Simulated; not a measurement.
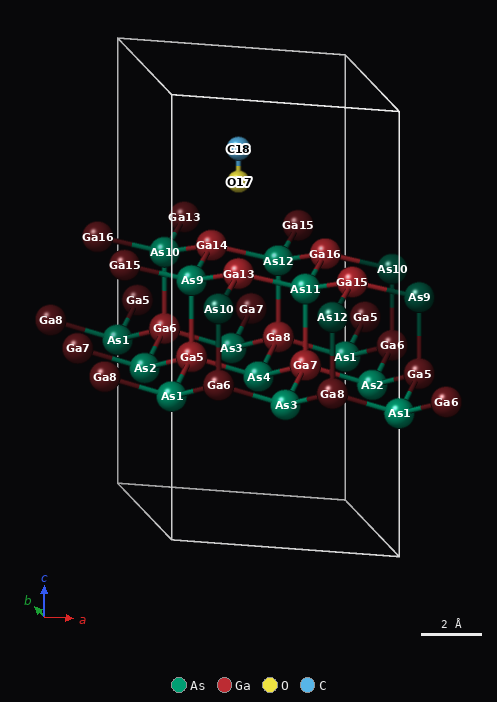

**Figure 1.** The structure as given in the input (ball-and-stick view of the cell of the calculation, with the vacuum cut short, seen slightly off an axis; neighbours outside the cell are drawn fainter; atoms are numbered from 1 in the order of the input). An atom can appear more than once, as a periodic image.

## Two runs on Ga₈As₈CO

System: Ga₈As₈CO (slab, 18 atoms in the cell).
Method of run 1: DFT PBE+D3(BJ), scalar-relativistic, plane waves, PAW, PAW set soft_1, no spin polarisation.

The structure derives from an entry of the Crystallography Open Database. Text and figures count atoms from 1; the logs count them from 0 in places.

Input, run 1:
```yaml
crystal:
  lattice:
    - [8.027406224, 0.0, 0.0]
    - [-4.013703112, 6.9519377164, 0.0]
    - [0.0, 0.0, 23.0911958249]
  atoms:
    - { symbol: As, position: [0.0, 0.0, 0.1732261954] }
    - { symbol: As, position: [0.0, 0.5, 0.1732261954] }
    - { symbol: As, position: [0.5, 0.0, 0.1732261954] }
    - { symbol: As, position: [0.5, 0.5, 0.1732261954] }
    - { symbol: Ga, position: [0.1666666667, 0.3333333333, 0.2087069788] }
    - { symbol: Ga, position: [0.1666666667, 0.8333333333, 0.2087069788] }
    - { symbol: Ga, position: [0.6666666667, 0.3333333333, 0.2087069788] }
    - { symbol: Ga, position: [0.6666666667, 0.8333333333, 0.2087069788] }
    - { symbol: As, position: [0.1666666667, 0.3333333333, 0.3238233816] }
    - { symbol: As, position: [0.1666666667, 0.8333333333, 0.3238233816] }
    - { symbol: As, position: [0.6666666667, 0.3333333333, 0.3238233816] }
    - { symbol: As, position: [0.6666666667, 0.8333333333, 0.3238233816] }
    - { symbol: Ga, position: [0.3333333333, 0.1666666667, 0.3525670947] }
    - { symbol: Ga, position: [0.3333333333, 0.6666666667, 0.3525670947] }
    - { symbol: Ga, position: [0.8333333333, 0.1666666667, 0.3525670947] }
    - { symbol: Ga, position: [0.8333333333, 0.6666666667, 0.3525670947] }
    - { symbol: O, position: [0.3333333333, 0.1666666667, 0.491148051] }
    - { symbol: C, position: [0.3333333333, 0.1666666667, 0.5409505822] }
basis:
  ecutwfc: 420
kpoints:
  mp_grid: { grid: [6, 6, 1] }
hamiltonian:
  xc: pbe
  pseudopotentials: { kind: paw, paw: { folder: soft_1 } }
  dispersion: d3bj
scf:
  occupations: { method: gaussian, width: 0.05 }
output:
  forces: true
  eigenvalues: true
efield:
  axis: 3
  dipole_correction: true
  ramp_width: 0.04
```

Command:
```bash
dft run input.yaml --threads 4 --pin off --max-ram 12288MiB --backend cpu --events-out ev --progress --plain --runs-dir out
```

Hardware: 4 threads of Arm Neoverse V2, 24 GiB of memory available, shared host.

Output, shortened to warnings, some set-up lines, iterations and results (run 1):
```
Basis set: ecut = 420 eV, 25247 PW (Γ), exchange–correlation on 108×108×320 points (8 copies of the dense FFT grid, shifted against one another)
Symmetry: 6 space group operations
k-points: 7 of 36 (time reversal used)
[...]
SCF iter   1: F=—  HF=-69936.982078 eV  |F-HF|=—  |Δ(HF+E_count)|=         —  Δρ=2.66e-2  dr2=2.05e1  ethr=3.10e-3  p=0.000 e·Å  D=2.84e-6 V/Å  ΔV_dip=-0.00 eV  …
SCF iter   2: F=—  HF=-69956.317580 eV  |F-HF|=—  |Δ(HF+E_count)|=    1.93e1  Δρ=5.43e-2  dr2=6.12e2  ethr=3.10e-3  p=2.242 e·Å  D=3.15e-1 V/Å  ΔV_dip=-7.27 eV  …
SCF iter   3: F=—  HF=-69936.046353 eV  |F-HF|=—  |Δ(HF+E_count)|=    2.03e1  Δρ=2.23e-2  dr2=1.61e1  ethr=3.10e-3  p=-0.067 e·Å  D=-9.34e-3 V/Å  ΔV_dip=0.22 eV  …
SCF iter   4: F=—  HF=-69934.563311 eV  |F-HF|=—  |Δ(HF+E_count)|=    1.48e0  Δρ=1.50e-2  dr2=7.28e0  ethr=3.10e-3  p=-0.038 e·Å  D=-5.34e-3 V/Å  ΔV_dip=0.12 eV  …
SCF iter   5: F=—  HF=-69933.619096 eV  |F-HF|=—  |Δ(HF+E_count)|=   9.44e-1  Δρ=4.87e-3  dr2=6.88e-1  ethr=3.10e-3  p=0.121 e·Å  D=1.70e-2 V/Å  ΔV_dip=-0.39 eV  …
[... 5 lines ...]
SCF iter  11: F=—  HF=-69933.326819 eV  |F-HF|=—  |Δ(HF+E_count)|=   1.23e-5  Δρ=2.25e-5  dr2=8.91e-6  ethr=9.09e-8  p=0.650 e·Å  D=9.13e-2 V/Å  ΔV_dip=-2.11 eV  …
SCF iter  12: F=—  HF=-69933.326953 eV  |F-HF|=—  |Δ(HF+E_count)|=   1.33e-4  Δρ=9.16e-6  dr2=2.45e-6  ethr=3.81e-9  p=0.649 e·Å  D=9.12e-2 V/Å  ΔV_dip=-2.11 eV  …
SCF iter  13: F=—  HF=-69933.326954 eV  |F-HF|=—  |Δ(HF+E_count)|=   1.72e-6  Δρ=2.77e-6  dr2=4.05e-7  ethr=1.05e-9  p=0.649 e·Å  D=9.11e-2 V/Å  ΔV_dip=-2.10 eV  …
SCF iter  14: F=-69933.326955 eV  HF=-69933.326955 eV  |F-HF|=3.62e-8  |Δ(HF+E_count)|=   2.85e-7  Δρ=7.79e-7  dr2=1.00e-8  ethr=4.27e-11  p=0.649 e·Å  D=9.11e-2 V/Å  …
SCF 1 converged in 14 iterations: F = -69933.326955 eV  dr2 = 1.00e-8
SCF converged after 14 iterations
Free energy (F): -69933.326955 eV
Harris-Foulkes:  -69933.326955 eV  (|F-HF|=3.62e-8)
Internal energy: -69933.324003 eV  (E = F + TS)
E sigma→0 (E₀):  -69933.325479 eV
Entropy (-TS):   -0.002951 eV (-0.164 meV/atom)
Fermi energy:    -0.344703 eV
Dipole field:    D = 0.091089 V/Å  (p = 0.648684 e·Å, saw-weighted, corrected)
Work function:   Φ+ = 3.1834 eV   Φ− = 5.2867 eV
Levels:          The Fermi level and band energies are counted from a zero that moves with the ramp; work functions are not
--- Per-component energies (eV) ---
  E_band       = -4595.439671
  E_kinetic    = 1905.607263
  E_local      = -196982.230342  (includes V_loc(G=0)·N_el)
  E_nonlocal   = -3823.616006
  E_hartree    = 99801.797585
  E_xc         = -1177.839703
  E_vxc        = -1171.191584  (∫ρ·V_xc dr)
  E_paw        = -32281.379200  (= ΣΔE_a)
  E_vpaw       = -4168.558919  (= ΣTr[D̂ρ^β])
  E_aug_tail   = -0.000919  (compensation charges beyond the density's cutoff)
  E_efield     = 0.029544  (sawtooth field / dipole correction)
  E_vefield    = 40.945813  (∫n·V_field dr)
  E_ewald      = 62627.752217
  E_disp       = -3.444443  (pairwise vdW)
  E_smearing   = -0.002951  (= −TS)
  E_closure    = 0.000000  (closes the sum)
  Σ components = -69933.326955   (vs F -69933.326955, Δ=0.00e0)
--- Forces (eV/Å), atoms counted from 1 ---
  atom   1  As     0.00096527     0.00055730     0.49140557
  atom   2  As     0.00000000     0.00000000     0.48765446
  atom   3  As    -0.00096527     0.00055730     0.49140557
  atom   4  As     0.00000000    -0.00111459     0.49140557
  atom   5  Ga    -0.00827416     0.00477709    -0.49474369
  atom   6  Ga    -0.00000000    -0.00955418    -0.49474369
  atom   7  Ga     0.00827416     0.00477709    -0.49474369
  atom   8  Ga    -0.00000000     0.00000000    -0.49621447
  atom   9  As    -0.01088573     0.00628488     0.02212372
  atom  10  As     0.00000000    -0.01256976     0.02212372
  atom  11  As     0.01088573     0.00628488     0.02212372
  atom  12  As     0.00000000    -0.00000000     0.01005462
  atom  13  Ga    -0.00000000     0.00000000    -0.11310752
  atom  14  Ga    -0.00169696    -0.00097974     0.00278439
  atom  15  Ga     0.00000000     0.00195948     0.00278439
  atom  16  Ga     0.00169696    -0.00097974     0.00278439
  atom  17  O      0.00000000    -0.00000000     1.55810353
  atom  18  C     -0.00000000     0.00000000    -1.51112621
  max |Σ_I F_I| component: 7.44e-5 eV/Å
```

The input of run 2 differs as follows (lines with − go, lines with + come):
```diff
-    - { symbol: O, position: [0.3333333333, 0.1666666667, 0.491148051] }
-    - { symbol: C, position: [0.3333333333, 0.1666666667, 0.5409505822] }
+    - { symbol: O, position: [0.3333333333, 0.25, 0.491148051] }
+    - { symbol: C, position: [0.3333333333, 0.25, 0.5409505822] }
```

Predict how the results change.

With the same functional and potentials, run 2 lies 0.18 meV per atom lower. The work function goes from 3.18 to 3.22 eV. The number of SCF iterations is the same. The irreducible k-points go from 7 to 20. On the same kind of shared host run 2 took about 2.8 times as long.

Output, shortened to warnings, some set-up lines, iterations and results (run 2):
```
Basis set: ecut = 420 eV, 25247 PW (Γ), exchange–correlation on 108×108×320 points (8 copies of the dense FFT grid, shifted against one another)
Symmetry: 1 space group operations
k-points: 20 of 36 (time reversal used)
[...]
SCF iter   1: F=—  HF=-69936.982056 eV  |F-HF|=—  |Δ(HF+E_count)|=         —  Δρ=2.67e-2  dr2=2.05e1  ethr=3.10e-3  p=0.000 e·Å  D=2.84e-6 V/Å  ΔV_dip=-0.00 eV  …
SCF iter   2: F=—  HF=-69956.256288 eV  |F-HF|=—  |Δ(HF+E_count)|=    1.93e1  Δρ=5.43e-2  dr2=6.12e2  ethr=3.10e-3  p=2.239 e·Å  D=3.14e-1 V/Å  ΔV_dip=-7.26 eV  …
SCF iter   3: F=—  HF=-69936.041940 eV  |F-HF|=—  |Δ(HF+E_count)|=    2.02e1  Δρ=2.23e-2  dr2=1.61e1  ethr=3.10e-3  p=-0.066 e·Å  D=-9.32e-3 V/Å  ΔV_dip=0.22 eV  …
SCF iter   4: F=—  HF=-69934.555060 eV  |F-HF|=—  |Δ(HF+E_count)|=    1.49e0  Δρ=1.50e-2  dr2=7.25e0  ethr=3.10e-3  p=-0.037 e·Å  D=-5.24e-3 V/Å  ΔV_dip=0.12 eV  …
SCF iter   5: F=—  HF=-69933.616376 eV  |F-HF|=—  |Δ(HF+E_count)|=   9.39e-1  Δρ=4.91e-3  dr2=6.63e-1  ethr=3.10e-3  p=0.121 e·Å  D=1.70e-2 V/Å  ΔV_dip=-0.39 eV  …
[... 5 lines ...]
SCF iter  11: F=—  HF=-69933.330127 eV  |F-HF|=—  |Δ(HF+E_count)|=   6.50e-6  Δρ=2.44e-5  dr2=1.02e-5  ethr=9.79e-8  p=0.640 e·Å  D=8.99e-2 V/Å  ΔV_dip=-2.08 eV  …
SCF iter  12: F=—  HF=-69933.330249 eV  |F-HF|=—  |Δ(HF+E_count)|=   1.23e-4  Δρ=9.80e-6  dr2=2.86e-6  ethr=4.37e-9  p=0.640 e·Å  D=8.98e-2 V/Å  ΔV_dip=-2.07 eV  …
SCF iter  13: F=—  HF=-69933.330251 eV  |F-HF|=—  |Δ(HF+E_count)|=   2.05e-6  Δρ=2.94e-6  dr2=4.33e-7  ethr=1.22e-9  p=0.639 e·Å  D=8.98e-2 V/Å  ΔV_dip=-2.07 eV  …
SCF iter  14: F=-69933.330252 eV  HF=-69933.330252 eV  |F-HF|=3.70e-8  |Δ(HF+E_count)|=   3.34e-7  Δρ=8.31e-7  dr2=1.38e-8  ethr=4.27e-11  p=0.639 e·Å  D=8.98e-2 V/Å  …
SCF 1 converged in 14 iterations: F = -69933.330252 eV  dr2 = 1.38e-8
SCF converged after 14 iterations
Free energy (F): -69933.330252 eV
Harris-Foulkes:  -69933.330252 eV  (|F-HF|=3.70e-8)
Internal energy: -69933.327231 eV  (E = F + TS)
E sigma→0 (E₀):  -69933.328741 eV
Entropy (-TS):   -0.003020 eV (-0.168 meV/atom)
Fermi energy:    -0.358902 eV
Dipole field:    D = 0.089730 V/Å  (p = 0.639004 e·Å, saw-weighted, corrected)
Work function:   Φ+ = 3.2155 eV   Φ− = 5.2875 eV
Levels:          The Fermi level and band energies are counted from a zero that moves with the ramp; work functions are not
--- Per-component energies (eV) ---
  E_band       = -4597.546724
  E_kinetic    = 1905.599065
  E_local      = -196977.561435  (includes V_loc(G=0)·N_el)
  E_nonlocal   = -3823.606389
  E_hartree    = 99798.723141
  E_xc         = -1177.822896
  E_vxc        = -1171.170209  (∫ρ·V_xc dr)
  E_paw        = -32281.406246  (= ΣΔE_a)
  E_vpaw       = -4168.608986  (= ΣTr[D̂ρ^β])
  E_aug_tail   = -0.000926  (compensation charges beyond the density's cutoff)
  E_efield     = 0.028669  (sawtooth field / dipole correction)
  E_vefield    = 40.333946  (∫n·V_field dr)
  E_ewald      = 62626.164579
  E_disp       = -3.444794  (pairwise vdW)
  E_smearing   = -0.003020  (= −TS)
  E_closure    = -0.000000  (closes the sum)
  Σ components = -69933.330252   (vs F -69933.330252, Δ=0.00e0)
--- Forces (eV/Å), atoms counted from 1 ---
  atom   1  As     0.00066190    -0.00050888     0.48993721
  atom   2  As    -0.00242694     0.00312127     0.48706223
  atom   3  As    -0.00135348     0.00026267     0.49197621
  atom   4  As     0.00023114    -0.00032850     0.48885457
  atom   5  Ga    -0.00670424     0.00422930    -0.48518102
  atom   6  Ga    -0.00056213    -0.00752636    -0.49766553
  atom   7  Ga     0.00614984     0.00460526    -0.49353694
  atom   8  Ga     0.00121533    -0.00120577    -0.49487569
  atom   9  As    -0.01137188     0.00465959     0.00957947
  atom  10  As     0.00117820    -0.01046525     0.02152483
  atom  11  As     0.00920895     0.00349758     0.01984548
  atom  12  As     0.00005691    -0.00062169     0.00951348
  atom  13  Ga     0.00048271    -0.00373489    -0.08941996
  atom  14  Ga     0.00040416    -0.00833867     0.00250163
  atom  15  Ga     0.00485626     0.00533875     0.00209839
  atom  16  Ga    -0.00126968    -0.00266673     0.00205740
  atom  17  O     -0.00107647     0.01324695     1.54641386
  atom  18  C      0.00031889    -0.00356373    -1.51059651
  max |Σ_I F_I| component: 8.91e-5 eV/Å
```

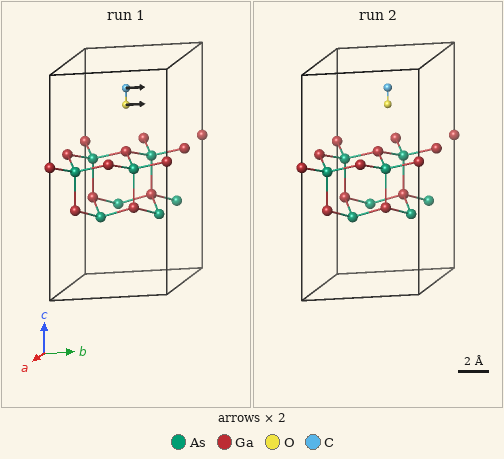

**Figure 2.** The two input geometries at one scale (ball-and-stick view of the cell of the calculation, with the vacuum cut short (origin shifted), seen slightly off an axis). The black arrows on the first give the shifts of the atoms relative to the cell, magnified 2 times. The largest moves, 0.67 Å, are those of O and C atoms. Largest moves by element: O 0.67 Å, C 0.67 Å. Ga and As stay in place. The cell stays as it was.

The two runs side by side:

```tsv
quantity	run 1	run 2
outcome	converged	converged
free energy per atom (eV)	−3885.1848	−3885.1850
work function (eV)	3.18	3.22
largest force (eV/Å)	1.558	1.546
SCF iterations	14	14
irreducible k-points	7	20
plane waves at Γ	25247	25247
wall time (shared host)	38 s	1.8 min
```
